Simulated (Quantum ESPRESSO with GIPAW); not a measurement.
# ¹³C NMR spectrum of SiC, calculated

SiC, hexagonal, space group P6₃mc (No. 186). GIPAW with PBE, as programmed for Quantum ESPRESSO, gave the shielding tensors, after the atoms had been relaxed in the given cell. No reference is used here: the axis counts from the most shielded site, C(1). The spectrum is drawn from the tensors for spinning at 12.5 kHz in 9.4 T, with lines 0.80 ppm wide; couplings between nuclei are left out.

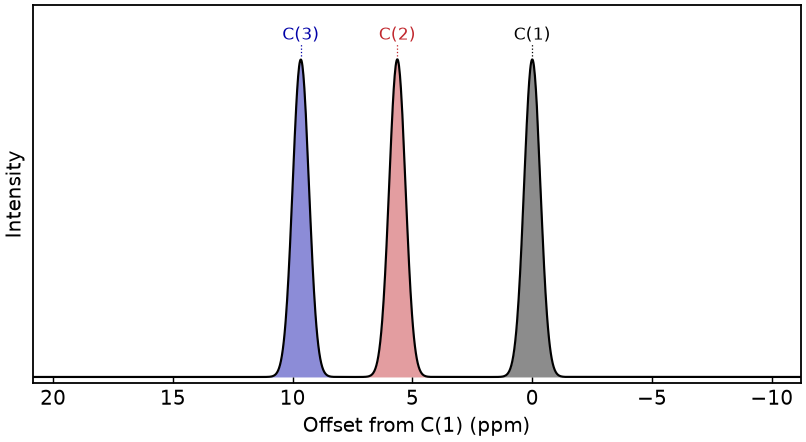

```
site                 neighbours  atoms in the computed cell  offset (ppm)
C(3)  four Si at 1.89 to 1.90 Å                           2           9.7
C(2)          four Si at 1.89 Å                           2           5.6
C(1)          four Si at 1.89 Å                           2           0.0
```

The areas stand as 1 : 1 : 1, as the numbers of atoms on the sites do. C(1) is the most shielded site and therefore stands farthest to the right.

Wall times in the study that this comes from, which may hold more runs than are used here (PBE, SiC, 12 atoms, k-mesh 10×10×2, cutoff 55 Ry), all on 4 MPI ranks of Intel Xeon 6975P-C (Granite Rapids), shared host:

| program | run | wall time |
| --- | --- | --- |
| Quantum ESPRESSO's pw.x | SCF | 43 s |
| Quantum ESPRESSO's gipaw.x | NMR shieldings | 6.3 min |

Each time is that of one step. Some steps read the files of earlier runs, which need not all be listed here.

[This study's Quantum ESPRESSO runs used a patched development version (8.0dev).]
